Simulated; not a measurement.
# Geometry relaxation, with input and output: Si₂NH₇

Si₂NH₇, computed with RKS PBE0-D4/def2-TZVP.

Figures and captions count atoms from 1; the log counts them from 0 in places.

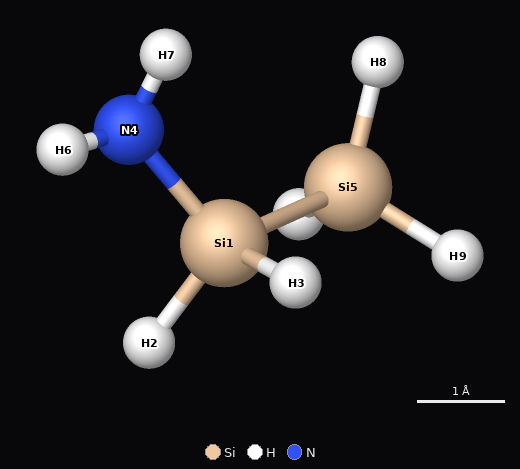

The structure as given in the input (ball-and-stick view, seen at a tilt; atoms are numbered from 1 in the order of the input).

Input file
```yaml
crystal:
  periodic: [false, false, false]
  atoms:
    - {symbol: Si, position_ang: [0.423689, -0.978663, -0.726764]}
    - {symbol: H, position_ang: [-0.739460, -1.520503, -1.481485]}
    - {symbol: H, position_ang: [1.645233, -1.642209, -1.276452]}
    - {symbol: N, position_ang: [0.122849, -1.371842, 0.952031]}
    - {symbol: Si, position_ang: [0.618224, 1.344159, -0.997996]}
    - {symbol: H, position_ang: [-0.143820, -2.326370, 1.150176]}
    - {symbol: H, position_ang: [0.833380, -1.086524, 1.612977]}
    - {symbol: H, position_ang: [1.277265, 1.954879, 0.185064]}
    - {symbol: H, position_ang: [1.498093, 1.568289, -2.182456]}
    - {symbol: H, position_ang: [-0.686928, 1.994264, -1.267606]}
basis:
  gaussian: {orbitals: def2-TZVP}
hamiltonian: {xc: pbe0, dispersion: d4}
relax: {f_tol: 0.005, max_steps: 200}
```

Run on 8 threads of Intel Xeon @ 2.50GHz, 54 GiB of memory available, shared host.

Launched with:
```bash
dft run in.yaml --threads 8 --pin off --events-out ev --progress --plain --max-ram 19148MiB
```

What the program printed
```
Functional definition: PBE0
  name "PBE0"
  cite "Adamo & Barone, J. Chem. Phys. 110, 6158 (1999) doi:10.1063/1.478522"
  cite "Perdew, Burke & Ernzerhof, Phys. Rev. Lett. 77, 3865 (1996) doi:10.1103/PhysRevLett.77.3865"
  parent pbe
  parameter a = 0.25
  parameter kappa = 0.804
  parameter beta = 0.06672455060314922
  exchange = (1 - a)*pbe_x(kappa = kappa, mu = beta*pi^2/3) + a*exact_x
  correlation = pbe_c(beta = beta)
999 factors; their error is unknown
mean field evaluation 1: about -17346.3910 eV, gradient 5.6e1 eV
mean field evaluation 2: about -17337.7785 eV, gradient 8.0e1 eV
mean field evaluation 4: about -17352.2308 eV, gradient 1.7e0 eV
mean field evaluation 8: about -17352.2401 eV, gradient 5.9e-2 eV
mean field evaluation 16: about -17352.3073 eV, gradient 2.1e-5 eV
mean field -17352.30727346 eV, -637.6855304833 hartree, gradient 2.2e-5 eV, S^2 0.000000; 0 other end points of the search recorded, 0 dependent functions left out
the calculation of the forces begins
reference -17352.30730756 eV, -637.6855317363 hartree; 21, 21 occupied and 126, 126 virtual orbitals, 999 factors
relax step   1: F+E_penalty+E_count = -17352.46362490 eV  Δ(F+E_penalty+E_count) = +0.000e0 eV  max|allowed force component| = 5.322e-1 eV/Å  Δτ_max = 0.0000 Å  (25 SCF iters, accepted)
these checks for a lower state are left out or cut short: starts, cluster_reference, orbital_swaps, neighbouring_geometries, increment
999 factors; their error is unknown
mean field -17352.32329014 eV, -637.6861190853 hartree, gradient 1.0e-5 eV, S^2 0.000000; 0 other end points of the search recorded, 0 dependent functions left out
[... from here on the field's lines of each further geometry are left out, up to the last ...]
relax step   2: F+E_penalty+E_count = -17352.48019674 eV  Δ(F+E_penalty+E_count) = -1.657e-2 eV  max|allowed force component| = 2.875e-1 eV/Å  Δτ_max = 0.0620 Å  (27 SCF iters, accepted)
relax step   3: F+E_penalty+E_count = -17352.48633694 eV  Δ(F+E_penalty+E_count) = -6.140e-3 eV  max|allowed force component| = 1.270e-1 eV/Å  Δτ_max = 0.0359 Å  (28 SCF iters, accepted)
relax step   4: F+E_penalty+E_count = -17352.49224966 eV  Δ(F+E_penalty+E_count) = -5.913e-3 eV  max|allowed force component| = 2.402e-1 eV/Å  Δτ_max = 0.1159 Å  (28 SCF iters, accepted)
relax step   5: F+E_penalty+E_count = -17352.49129876 eV  Δ(F+E_penalty+E_count) = +9.509e-4 eV  max|allowed force component| = 4.340e-1 eV/Å  Δτ_max = 0.1852 Å  (27 SCF iters, rejected (line search))
relax step   6: F+E_penalty+E_count = -17352.49633670 eV  Δ(F+E_penalty+E_count) = -4.087e-3 eV  max|allowed force component| = 7.563e-2 eV/Å  Δτ_max = 0.0898 Å  (28 SCF iters, accepted)
relax step   7: F+E_penalty+E_count = -17352.49784126 eV  Δ(F+E_penalty+E_count) = -1.505e-3 eV  max|allowed force component| = 4.197e-2 eV/Å  Δτ_max = 0.0541 Å  (28 SCF iters, accepted)
relax step   8: F+E_penalty+E_count = -17352.49914334 eV  Δ(F+E_penalty+E_count) = -1.302e-3 eV  max|allowed force component| = 9.788e-2 eV/Å  Δτ_max = 0.0849 Å  (28 SCF iters, accepted)
relax step   9: F+E_penalty+E_count = -17352.50047917 eV  Δ(F+E_penalty+E_count) = -1.336e-3 eV  max|allowed force component| = 8.608e-2 eV/Å  Δτ_max = 0.0264 Å  (28 SCF iters, accepted)
relax step  10: F+E_penalty+E_count = -17352.50166182 eV  Δ(F+E_penalty+E_count) = -1.183e-3 eV  max|allowed force component| = 2.960e-2 eV/Å  Δτ_max = 0.0443 Å  (28 SCF iters, accepted)
relax step  11: F+E_penalty+E_count = -17352.50197523 eV  Δ(F+E_penalty+E_count) = -3.134e-4 eV  max|allowed force component| = 1.826e-2 eV/Å  Δτ_max = 0.0206 Å  (29 SCF iters, accepted)
relax step  12: F+E_penalty+E_count = -17352.50208460 eV  Δ(F+E_penalty+E_count) = -1.094e-4 eV  max|allowed force component| = 1.215e-2 eV/Å  Δτ_max = 0.0271 Å  (28 SCF iters, accepted)
relax step  13: F+E_penalty+E_count = -17352.50208209 eV  Δ(F+E_penalty+E_count) = +2.513e-6 eV  max|allowed force component| = 1.289e-2 eV/Å  Δτ_max = 0.0114 Å  (28 SCF iters, rejected (line search))
the calculation of the forces begins
reference -17352.34466499 eV, -637.6869045967 hartree; 21, 21 occupied and 126, 126 virtual orbitals, 999 factors
relax step  14: F+E_penalty+E_count = -17352.50211985 eV  Δ(F+E_penalty+E_count) = -3.524e-5 eV  max|allowed force component| = 3.402e-3 eV/Å  Δτ_max = 0.0055 Å  (22 SCF iters, accepted)
```

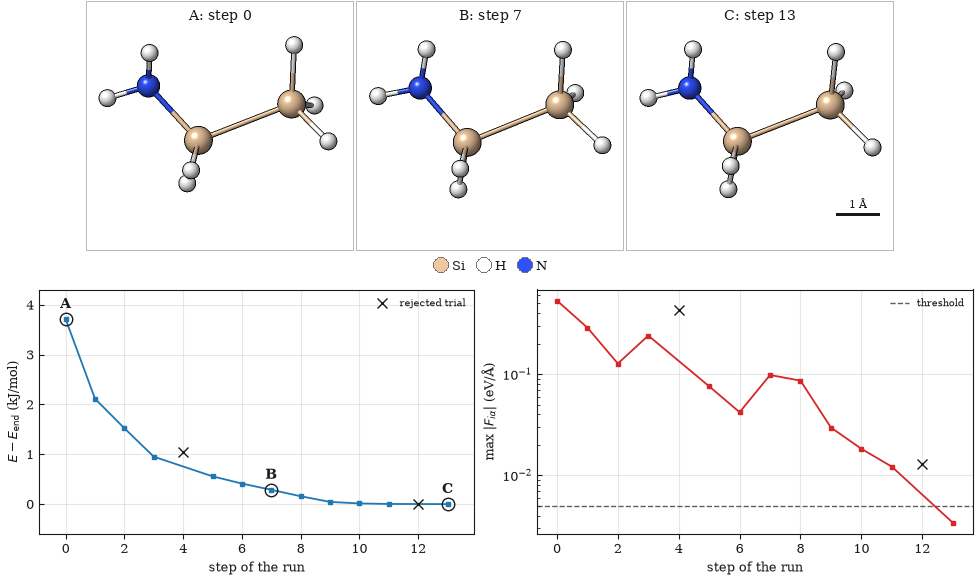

Frames of the relaxation (ball-and-stick view, seen on its broad side) above the curves, on which the letters mark them (the first geometry is step 0 here and step 1 in the log).

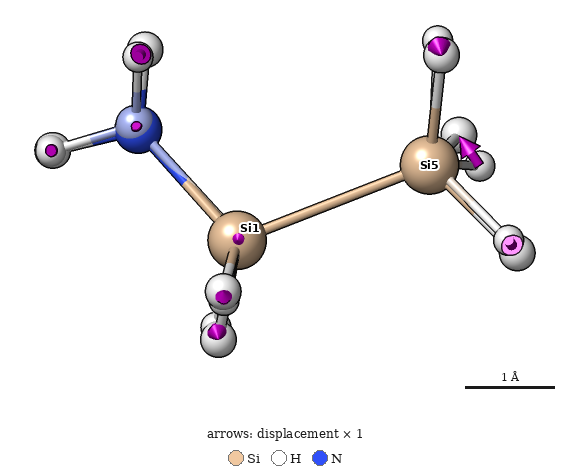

Start (faint) and end (solid) with the displacements as pink arrows, at true length (ball-and-stick view, seen on its broad side). The two geometries are laid on each other by the best rigid fit. H10 moves most after the best rigid fit: 0.42 Å. By element the largest moves are H 0.42 Å, N 0.09 Å, Si 0.09 Å. Distances before and after: Si1–N4 1.750 → 1.724 Å, Si1–Si5 2.347 → 2.341 Å, Si5–H10 1.483 → 1.488 Å. Among the angles that change: Si1–Si5–H9 106.8° → 110.4°, Si1–N4–H6 116.5° → 119.6°, H8–Si5–H10 110.8° → 108.1°. The energy falls by 3.71 kJ/mol in 13 geometry steps. Largest force component: 0.53 eV/Å at the start, 0.0034 eV/Å at the end. The line search rejected the trial steps at points 4, 12 (counted from 0) and went back. (Atoms are counted from 1 in the order of the input.)

```
999 factors; their error is unknown
mean field -17352.34463092 eV, -637.6869033448 hartree, gradient 2.3e-5 eV, S^2 0.000000; 1 other end points of the search recorded, 0 dependent functions left out
the calculation of the forces begins
reference -17352.34466499 eV, -637.6869045967 hartree; 21, 21 occupied and 126, 126 virtual orbitals, 999 factors
Total energy: -17352.50215391 eV, -637.6926922078 hartree
Atom 0 at     0.501076    -1.021879    -0.735992 Å, force     0.000057     0.001048     0.002865 eV/Å
Atom 1 at    -0.558858    -1.584033    -1.616792 Å, force     0.001432     0.000223     0.000019 eV/Å
Atom 2 at     1.793225    -1.629801    -1.186492 Å, force    -0.001262    -0.000478     0.000230 eV/Å
Atom 3 at     0.048001    -1.357857     0.893617 Å, force    -0.001695    -0.003350    -0.000717 eV/Å
Atom 4 at     0.656343     1.298511    -1.003444 Å, force     0.000938     0.003402    -0.001404 eV/Å
Atom 5 at    -0.259169    -2.284544     1.143891 Å, force     0.001713     0.002800    -0.000432 eV/Å
Atom 6 at     0.562227    -0.937339     1.650904 Å, force    -0.000065     0.000239    -0.001677 eV/Å
Atom 7 at     1.578381     1.870130     0.019302 Å, force    -0.001691    -0.001773    -0.001825 eV/Å
Atom 8 at     1.198223     1.629986    -2.350055 Å, force    -0.001556    -0.000954     0.002760 eV/Å
Atom 9 at    -0.670923     1.952306    -0.847450 Å, force     0.002130    -0.001156     0.000180 eV/Å
Dipole moment:     0.052581    -0.184088     0.242086 e Å
```

Trajectory as extended XYZ (Å, eV, eV/Å), 14 frames, from step=1 to step=14
```
10
Properties=species:S:1:pos:R:3:forces:R:3 step=1 energy=-17352.46363
Si    0.4237   -0.9787   -0.7268   -0.1806  -0.2687   0.5322
H    -0.7395   -1.5205   -1.4815    0.0235   0.0475  -0.0605
H     1.6452   -1.6422   -1.2765    0.0386   0.0679  -0.0943
N     0.1228   -1.3718    0.9520    0.1873   0.1381  -0.3096
Si    0.6182    1.3442   -0.9980    0.1870  -0.2081  -0.2197
H    -0.1438   -2.3264    1.1502   -0.0294   0.0379  -0.0211
H     0.8334   -1.0865    1.6130   -0.0950   0.0201  -0.0109
H     1.2773    1.9549    0.1851   -0.0327   0.0550   0.0573
H     1.4981    1.5683   -2.1825   -0.0363   0.0645   0.0379
H    -0.6869    1.9943   -1.2676   -0.0625   0.0457   0.0886
10
Properties=species:S:1:pos:R:3:forces:R:3 step=2 energy=-17352.48020
Si    0.4183   -1.0079   -0.7312    0.0026   0.0137   0.2650
H    -0.7408   -1.5291   -1.5065    0.0294  -0.0044   0.0136
H     1.6530   -1.6291   -1.3068   -0.0275  -0.0620   0.0095
N     0.1166   -1.3573    0.9497    0.1552  -0.0070  -0.2875
Si    0.6399    1.3102   -1.0083   -0.0216   0.0154  -0.0622
H    -0.1430   -2.3080    1.1735   -0.0284   0.0388   0.0166
H     0.8075   -1.0358    1.6144   -0.0855   0.0166  -0.0303
H     1.2756    1.9266    0.1880    0.0325  -0.0138   0.0326
H     1.5013    1.6027   -2.1908   -0.0426  -0.0113   0.0346
H    -0.6800    1.9631   -1.2144   -0.0140   0.0139   0.0082
10
Properties=species:S:1:pos:R:3:forces:R:3 step=3 energy=-17352.48634
Si    0.4310   -1.0156   -0.7358   -0.0177   0.0543   0.0510
H    -0.7265   -1.5337   -1.5138    0.0051  -0.0140   0.0037
H     1.6561   -1.6571   -1.3113   -0.0122  -0.0183   0.0274
N     0.1185   -1.3470    0.9368    0.1270  -0.0665  -0.0904
Si    0.6384    1.3045   -1.0066   -0.0106   0.0337  -0.0180
H    -0.1450   -2.2932    1.1741   -0.0220   0.0457   0.0294
H     0.7901   -1.0047    1.6103   -0.0835   0.0050  -0.0242
H     1.2837    1.9069    0.1941    0.0293  -0.0183   0.0019
H     1.4865    1.6116   -2.1930   -0.0249   0.0041   0.0145
H    -0.6842    1.9638   -1.1873    0.0095  -0.0255   0.0047
10
Properties=species:S:1:pos:R:3:forces:R:3 step=4 energy=-17352.49225
Si    0.4452   -1.0218   -0.7524   -0.0176  -0.0726   0.0705
H    -0.7070   -1.5374   -1.5392   -0.0084  -0.0132  -0.0188
H     1.6655   -1.6806   -1.3150    0.0163   0.0227  -0.0110
N     0.1301   -1.3600    0.9116    0.1660   0.1167   0.2193
Si    0.6443    1.2979   -1.0046   -0.0058   0.0359   0.0345
H    -0.1304   -2.2941    1.1928    0.0097   0.0664  -0.0367
H     0.7071   -0.9250    1.6243   -0.1838  -0.1334  -0.2402
H     1.3328    1.8699    0.1889    0.0078  -0.0025  -0.0246
H     1.4474    1.6323   -2.2119    0.0013   0.0013  -0.0081
H    -0.6864    1.9542   -1.1270    0.0146  -0.0213   0.0151
10
Properties=species:S:1:pos:R:3:forces:R:3 step=5 energy=-17352.49130 accepted=F
Si    0.4559   -1.0335   -0.7499   -0.0569  -0.0608  -0.0360
H    -0.6453   -1.5382   -1.6194    0.0328  -0.0075   0.0320
H     1.7090   -1.6808   -1.2476    0.0212   0.0049  -0.0119
N     0.0662   -1.3706    0.8985   -0.1748  -0.1122  -0.4340
Si    0.6571    1.2872   -0.9918    0.0339   0.0563  -0.0039
H    -0.0707   -2.3194    1.2050   -0.0361  -0.0686  -0.0063
H     0.5438   -0.8424    1.5956    0.2293   0.2487   0.4325
H     1.4797    1.8558    0.1164   -0.0231  -0.0244  -0.0090
H     1.3308    1.6334   -2.2763   -0.0382  -0.0394   0.0294
H    -0.6780    1.9441   -0.9630    0.0120   0.0030   0.0073
10
Properties=species:S:1:pos:R:3:forces:R:3 step=6 energy=-17352.49634
Si    0.4499   -1.0310   -0.7568    0.0058   0.0041  -0.0140
H    -0.6795   -1.5531   -1.5743    0.0086  -0.0026  -0.0018
H     1.6894   -1.6736   -1.2966    0.0058  -0.0001   0.0045
N     0.1055   -1.3571    0.9005    0.0425   0.0427   0.0756
Si    0.6504    1.2909   -0.9946   -0.0175   0.0115  -0.0046
H    -0.1133   -2.2952    1.1968   -0.0138   0.0006  -0.0073
H     0.6339   -0.8745    1.6119   -0.0399  -0.0446  -0.0450
H     1.4016    1.8554    0.1648   -0.0055  -0.0146  -0.0217
H     1.3962    1.6270   -2.2388   -0.0144   0.0069   0.0056
H    -0.6854    1.9468   -1.0454    0.0284  -0.0039   0.0087
10
Properties=species:S:1:pos:R:3:forces:R:3 step=7 energy=-17352.49784
Si    0.4588   -1.0341   -0.7563   -0.0088  -0.0068  -0.0246
H    -0.6525   -1.5623   -1.5955    0.0124  -0.0029   0.0114
H     1.7108   -1.6728   -1.2723    0.0020   0.0077   0.0056
N     0.0890   -1.3568    0.8968   -0.0029   0.0211  -0.0302
Si    0.6516    1.2883   -0.9956   -0.0016   0.0287  -0.0093
H    -0.1212   -2.2954    1.1968   -0.0147  -0.0113  -0.0061
H     0.5968   -0.8607    1.6106    0.0135   0.0001   0.0420
H     1.4470    1.8413    0.1399   -0.0072  -0.0076  -0.0247
H     1.3498    1.6366   -2.2650   -0.0144  -0.0134   0.0246
H    -0.6816    1.9514   -0.9920    0.0216  -0.0157   0.0114
10
Properties=species:S:1:pos:R:3:forces:R:3 step=8 energy=-17352.49914
Si    0.4748   -1.0346   -0.7553    0.0135  -0.0034  -0.0183
H    -0.6095   -1.5813   -1.6195    0.0217   0.0146   0.0295
H     1.7482   -1.6613   -1.2372   -0.0214   0.0102   0.0146
N     0.0652   -1.3499    0.8905   -0.0413  -0.0481  -0.0979
Si    0.6557    1.2885   -0.9941   -0.0031   0.0547  -0.0367
H    -0.1674   -2.2855    1.1849   -0.0022   0.0119  -0.0047
H     0.5654   -0.8623    1.6134    0.0426   0.0269   0.0940
H     1.5168    1.8406    0.0970   -0.0457  -0.0280  -0.0626
H     1.2821    1.6385   -2.3046   -0.0481  -0.0151   0.0878
H    -0.6828    1.9428   -0.9075    0.0840  -0.0237  -0.0057
10
Properties=species:S:1:pos:R:3:forces:R:3 step=9 energy=-17352.50048
Si    0.4828   -1.0328   -0.7492   -0.0131  -0.0097  -0.0113
H    -0.5981   -1.5795   -1.6164    0.0204   0.0008   0.0164
H     1.7605   -1.6546   -1.2245   -0.0181   0.0084   0.0112
N     0.0611   -1.3550    0.8925   -0.0051  -0.0004  -0.0622
Si    0.6544    1.2890   -0.9989    0.0100   0.0861  -0.0136
H    -0.1906   -2.2887    1.1763   -0.0020   0.0035  -0.0075
H     0.5650   -0.8834    1.6249    0.0177   0.0047   0.0513
H     1.5301    1.8481    0.0755   -0.0334  -0.0262  -0.0416
H     1.2616    1.6421   -2.3158   -0.0320  -0.0309   0.0584
H    -0.6783    1.9505   -0.8969    0.0555  -0.0364  -0.0009
10
Properties=species:S:1:pos:R:3:forces:R:3 step=10 energy=-17352.50166
Si    0.4917   -1.0244   -0.7435   -0.0101  -0.0296  -0.0049
H    -0.5830   -1.5839   -1.6069   -0.0060   0.0017  -0.0158
H     1.7722   -1.6405   -1.2137    0.0119  -0.0004   0.0006
N     0.0620   -1.3551    0.8926   -0.0027   0.0198  -0.0100
Si    0.6547    1.2943   -1.0016   -0.0001   0.0238  -0.0011
H    -0.2302   -2.2821    1.1576    0.0049  -0.0010   0.0102
H     0.5744   -0.9120    1.6377    0.0011  -0.0147   0.0238
H     1.5427    1.8563    0.0562   -0.0004   0.0016  -0.0065
H     1.2406    1.6347   -2.3273   -0.0036  -0.0005   0.0034
H    -0.6766    1.9482   -0.8836    0.0050  -0.0007   0.0003
10
Properties=species:S:1:pos:R:3:forces:R:3 step=11 energy=-17352.50197
Si    0.4945   -1.0251   -0.7409    0.0066   0.0183   0.0029
H    -0.5738   -1.5850   -1.6127   -0.0019  -0.0008   0.0004
H     1.7808   -1.6373   -1.2019    0.0005  -0.0002  -0.0001
N     0.0566   -1.3554    0.8939   -0.0049  -0.0050   0.0000
Si    0.6546    1.2967   -1.0026    0.0031  -0.0103  -0.0031
H    -0.2431   -2.2822    1.1529    0.0041   0.0071   0.0030
H     0.5733   -0.9248    1.6439   -0.0045  -0.0081  -0.0040
H     1.5558    1.8625    0.0415    0.0013   0.0005   0.0009
H     1.2244    1.6345   -2.3357   -0.0015  -0.0012  -0.0020
H    -0.6745    1.9514   -0.8709   -0.0028  -0.0003   0.0020
10
Properties=species:S:1:pos:R:3:forces:R:3 step=12 energy=-17352.50209
Si    0.5005   -1.0219   -0.7361    0.0037   0.0036  -0.0019
H    -0.5611   -1.5834   -1.6153    0.0003  -0.0002   0.0014
H     1.7912   -1.6314   -1.1887   -0.0021   0.0006   0.0019
N     0.0499   -1.3575    0.8944   -0.0003  -0.0043   0.0042
Si    0.6566    1.2991   -1.0047    0.0000  -0.0071   0.0055
H    -0.2593   -2.2837    1.1449    0.0054   0.0122  -0.0028
H     0.5658   -0.9379    1.6513   -0.0049  -0.0044  -0.0094
H     1.5746    1.8689    0.0231   -0.0039   0.0010  -0.0068
H     1.2027    1.6329   -2.3493   -0.0032  -0.0034   0.0082
H    -0.6724    1.9503   -0.8520    0.0049   0.0020  -0.0004
10
Properties=species:S:1:pos:R:3:forces:R:3 step=13 energy=-17352.50208 accepted=F
Si    0.5029   -1.0215   -0.7356   -0.0041  -0.0024   0.0129
H    -0.5562   -1.5845   -1.6170    0.0020   0.0029  -0.0018
H     1.7955   -1.6299   -1.1844   -0.0015   0.0035  -0.0005
N     0.0472   -1.3581    0.8932   -0.0011  -0.0089   0.0053
Si    0.6562    1.2990   -1.0024    0.0058   0.0108  -0.0098
H    -0.2637   -2.2842    1.1416    0.0042   0.0078  -0.0014
H     0.5620   -0.9407    1.6520   -0.0025  -0.0013  -0.0062
H     1.5814    1.8744    0.0158   -0.0039  -0.0083  -0.0043
H     1.1937    1.6271   -2.3519   -0.0025   0.0022   0.0063
H    -0.6704    1.9539   -0.8438    0.0036  -0.0063  -0.0004
10
Properties=species:S:1:pos:R:3:forces:R:3 step=14 energy=-17352.50212
Si    0.5011   -1.0219   -0.7360    0.0001   0.0010   0.0029
H    -0.5589   -1.5840   -1.6168    0.0014   0.0002   0.0000
H     1.7932   -1.6298   -1.1865   -0.0013  -0.0005   0.0002
N     0.0480   -1.3579    0.8936   -0.0017  -0.0034  -0.0007
Si    0.6563    1.2985   -1.0034    0.0009   0.0034  -0.0014
H    -0.2592   -2.2845    1.1439    0.0017   0.0028  -0.0004
H     0.5622   -0.9373    1.6509   -0.0001   0.0002  -0.0017
H     1.5784    1.8701    0.0193   -0.0017  -0.0018  -0.0018
H     1.1982    1.6300   -2.3501   -0.0016  -0.0010   0.0028
H    -0.6709    1.9523   -0.8475    0.0021  -0.0012   0.0002
```

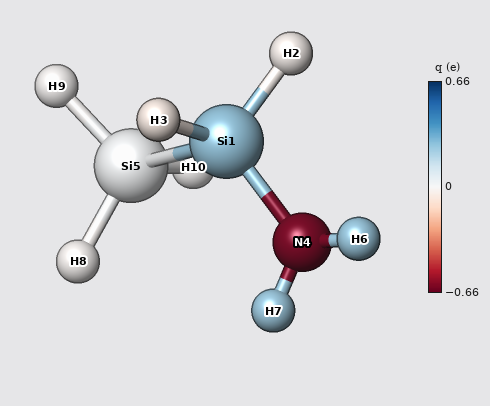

Mulliken charges, as the colour of each atom (ball-and-stick view, seen at a tilt; atoms are numbered from 1 in the order of the input; Mulliken charges depend strongly on the basis). By element: Si +0.01 to +0.26, H −0.05 to +0.24 and N −0.63 e.

Summary

```tsv
quantity	value
outcome	converged
total energy	−17352.5022 eV
mean-field energy	−17352.3447 eV
dispersion energy	−0.1575 eV
SCF solution under orbital rotations	stable
largest force (length of the vector) at the end	0.004 eV/Å
dipole moment	1.48 D
wall time	15 s (CPU time 88 s)
peak memory	0.54 GiB
```
